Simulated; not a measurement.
**CH$_{2}$BF$_{2}$ (charge −1): single-point calculation**

The run: single-point calculation of CH$_{2}$BF$_{2}$, charge −1. Method and program: RKS PBE0-D4/def2-TZVPPD.

The geometry comes from this level: PBE0-D4/def2-TZVPD.

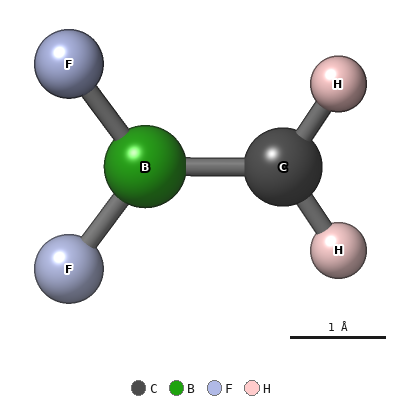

**Figure 1.** The structure as given in the input (ball-and-stick view, seen at an oblique angle). Bond lengths as drawn: B–C 1.45 Å, B–F 1.39 Å and C–H 1.09 Å.

**Input**
```yaml
crystal:
  periodic: [false, false, false]
  atoms:
    - {symbol: C, position_ang: [-0.433697, 0.623053, 0.077049]}
    - {symbol: B, position_ang: [0.179345, -0.380271, 0.923398]}
    - {symbol: F, position_ang: [0.882862, -1.488777, 0.476973]}
    - {symbol: F, position_ang: [0.156814, -0.386082, 2.309938]}
    - {symbol: H, position_ang: [-0.386208, 0.580064, -1.009031]}
    - {symbol: H, position_ang: [-0.975978, 1.475734, 0.480226]}
basis:
  gaussian: {orbitals: "def2-TZVPPD.json"}
total_charge: -1
hamiltonian: {xc: pbe0, dispersion: d4}
output: {orbitals: {seedname: orbitals}}
```

Launch command:
```bash
dft run in.yaml --threads 2 --pin off --events-out ev --progress --plain --max-ram 4352MiB
```

**Log**
```
Functional definition: PBE0
  name "PBE0"
  cite "Adamo & Barone, J. Chem. Phys. 110, 6158 (1999) doi:10.1063/1.478522"
  cite "Perdew, Burke & Ernzerhof, Phys. Rev. Lett. 77, 3865 (1996) doi:10.1103/PhysRevLett.77.3865"
  parent pbe
  parameter a = 0.25
  parameter kappa = 0.804
  parameter beta = 0.06672455060314922
  exchange = (1 - a)*pbe_x(kappa = kappa, mu = beta*pi^2/3) + a*exact_x
  correlation = pbe_c(beta = beta)
851 factors; their error is unknown
mean field evaluation 1: about -7172.5638 eV, gradient 5.1e1 eV
mean field evaluation 2: about -7163.6933 eV, gradient 7.4e1 eV
mean field evaluation 4: about -7178.7931 eV, gradient 4.1e0 eV
mean field evaluation 8: about -7178.8204 eV, gradient 1.9e-2 eV
mean field evaluation 16: about -7178.8364 eV, gradient 3.0e-5 eV
mean field -7178.83642911 eV, -263.8173727795 hartree, gradient 3.0e-5 eV, S^2 0.000000; 0 other end points of the search recorded, 0 dependent functions left out
reference -7178.83646517 eV, -263.8173741050 hartree; 16, 16 occupied and 172, 172 virtual orbitals, 851 factors
Total energy: -7178.90975847 eV, -263.8200675838 hartree
```

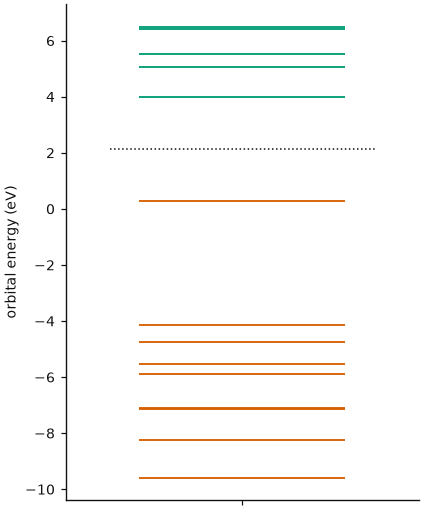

**Figure 2.** Orbital energies near the frontier; the dotted line parts filled from empty levels, and levels within 0.02 eV of each other stand side by side. Highest filled 0.30 eV, lowest empty 4.01 eV, 3.71 eV apart.

**Key numbers**

| quantity | value |
| --- | --- |
| outcome | converged |
| total energy | −7178.9098 eV |
| mean-field energy | −7178.8365 eV |
| dispersion energy | −0.0733 eV |
| SCF solution under orbital rotations | stable |
| HOMO | 0.30 eV |
| LUMO | 4.01 eV |
| hardware | 2 threads of Arm Neoverse V2, 23 GiB of memory available, shared host |
| wall time | 2.1 s (CPU time 4.1 s) |
| peak memory | 0.33 GiB |

**Notes**

The highest filled orbital lies above zero: either the extra electron isn't bound at this level, or the self-interaction error of the functional lifts the level.
